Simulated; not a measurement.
# A point defect in SiC: what the electrons do

Supercell: a = 7.34 Å, b = 7.34 Å, c = 10.52 Å, α = 109.27°, β = 109.27°, γ = 93.09°.

The calculation used an electronic-structure code, DFT PBE, scalar-relativistic, plane waves, PAW.

Core electrons are frozen (PAW), so the maps are meaningful between the atoms, not at the nuclei.

Part 1: The defect

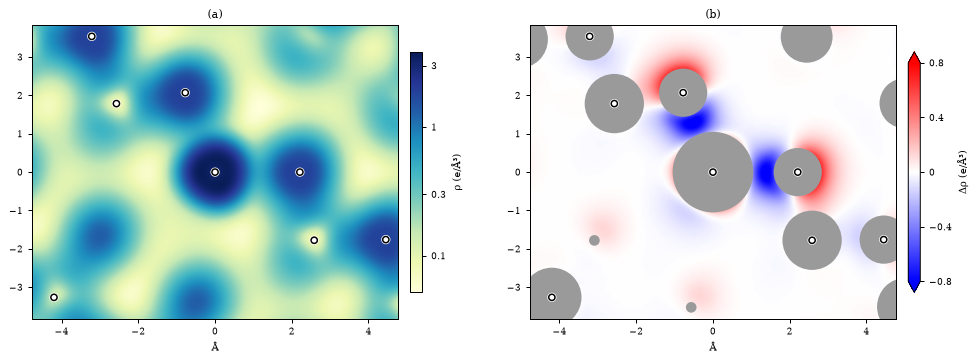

A point defect in SiC, in a 48-site supercell (relaxed): (a) valence pseudo-density and (b) its difference from the perfect crystal, on a plane through the defect site (centre) and two of its neighbours; periodic copies of the defect may show near the edges. Circles mark nuclei; grey discs cover the cores in (b).

Host space group P6_3mc; k mesh 2×2×2, Gaussian smearing of 0.05 eV; spin-polarised. Periodic copies of the defect are only 7.3 Å apart, so its states may overlap. The defect started at one place with small seeded moments; other sites and spin states weren't tried.

Q: Which defect is it: Y on a silicon site, interstitial Li or a silicon vacancy?

A: Y on a silicon site: the site holds an atom whose density differs from that of its host twins. Counted by group (filled d shells left out), the cell holds 1 valence electron fewer than the perfect one.

Part 2: Spin

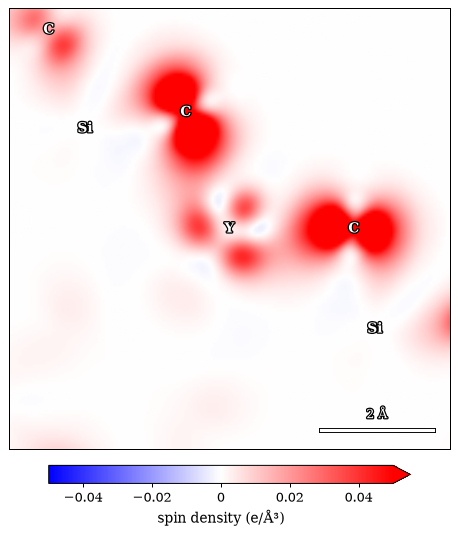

Y on a silicon site in SiC (48-site supercell, relaxed). Spin density (up less down): a map on a plane through the defect site (centre) and two of its neighbours; periodic copies of the defect may show near the edges.

Q: What does the spin density show?

A: The supercell carries 1.0 μB. The unpaired spin is partly localised: about 40 % of it stands above the even share that like atoms far from the site hold, and about 60 % lies on the five atoms within 2.3 Å of the site, out of 48. The largest shares are on one C atom 2.2 Å from the site (25 %), two C atoms 2.2 Å from the site (25 % together), the Y atom at the site (10 %) and two C atoms 4.7 Å from the site (10 % together). Shares are sums over atomic cells sized by the Bader volumes.

Part 3: States near the Fermi level

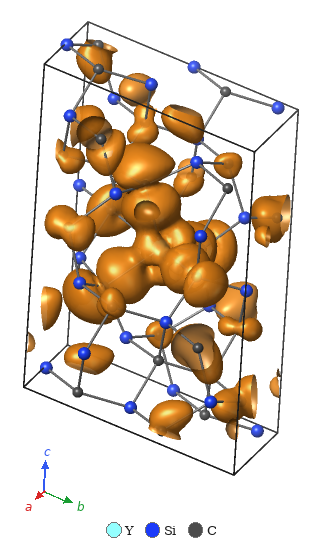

Y on a silicon site in SiC (48-site supercell, relaxed). Density of the Kohn–Sham states between −0.25 and +0.25 eV from the Fermi level, scaled to one electron: orange surface at 0.005 1/Å³, in the supercell (defect at the centre) seen slightly off an axis.

Q: Describe this state.

A: The summed density of these states is partly localised: about 35 % of it stands above the even share that like atoms far from the site hold, and about 50 % lies on the five atoms within 2.3 Å of the site, out of 48. The largest shares are on three C atoms 2.2 Å from the site (35 % together), the Y atom at the site (10 %) and one C atom 2.3 Å from the site (under 10 %).
Shares are sums over atomic cells sized by the Bader volumes.
Semilocal functionals tend to spread such a state over equivalent atoms; it may sit on fewer of them in truth.
The cell has no gap at its Fermi level, and in so small a cell a shallow state also piles up near the site, so this doesn't show a bound level.
Projected on a minimal set of atomic orbitals, a measure other than the cells, its character is C 2p (85 %) and Y 4d (10 %).
The window holds 4.1 one-electron states a cell.
The perfect supercell's gap on this k mesh is 2.3 eV (semilocal functionals narrow gaps, and a coarse mesh can miss the band edges).

Part 4: Changing the charge

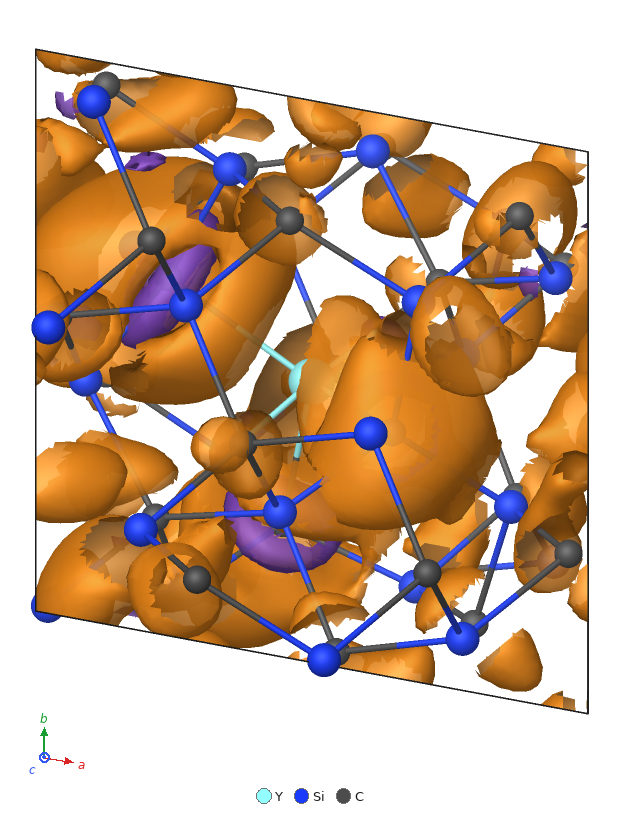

Y on a silicon site in SiC (48-site supercell, charge −1 at the neutral defect's positions). Change of density from the neutral defect, for each electron added, positive where density is gained: orange surfaces at +0.004 and purple ones at −0.004 1/Å³, in the supercell (defect at the centre) seen along the c axis (the regions close to the nuclei are left out). Cores are masked to 1.0 Å (Y), 0.8 Å (Si) and 0.6 Å (C).

Host space group P6_3mc; k mesh 2×2×2, Gaussian smearing of 0.05 eV; spin-polarised; the charge is compensated by a uniform background, with no correction for the cell's size. Periodic copies of the defect are only 7.3 Å apart, so its states may overlap. The defect started at one place with small seeded moments; other sites and spin states weren't tried.

Q: Does the defect hold the charge?

A: The map is the change of the whole density, so it holds the host's screening as well as the carrier: about 15 % of it stands above the even share that like atoms far from the site hold, and about 30 % lies on the five atoms within 2.3 Å of the site, out of 48. The largest shares are on one C atom 2.2 Å from the site (10 %) and two C atoms 2.2 Å from the site (10 % together).
Shares are sums over atomic cells sized by the Bader volumes.
The moment goes from 1.0 to 0.0 μB.
The moment changes by about one μB, so the electron added is of one spin; this alone doesn't say whether it belongs to the defect or to a host band.
The neutral cell has no gap at its Fermi level: its highest electrons sit in a partly filled band, so moments needn't be whole; PBE's narrow gaps, its spreading of carriers and the small cell can add to this.

Run times: 4.5 min (neutral defect), 4.8 s (perfect supercell), 27 s (state densities) and 4.4 min (charged defect), on 4 threads of AMD EPYC 7R43 64-Core Processor (Zen 3), with other jobs on the host.
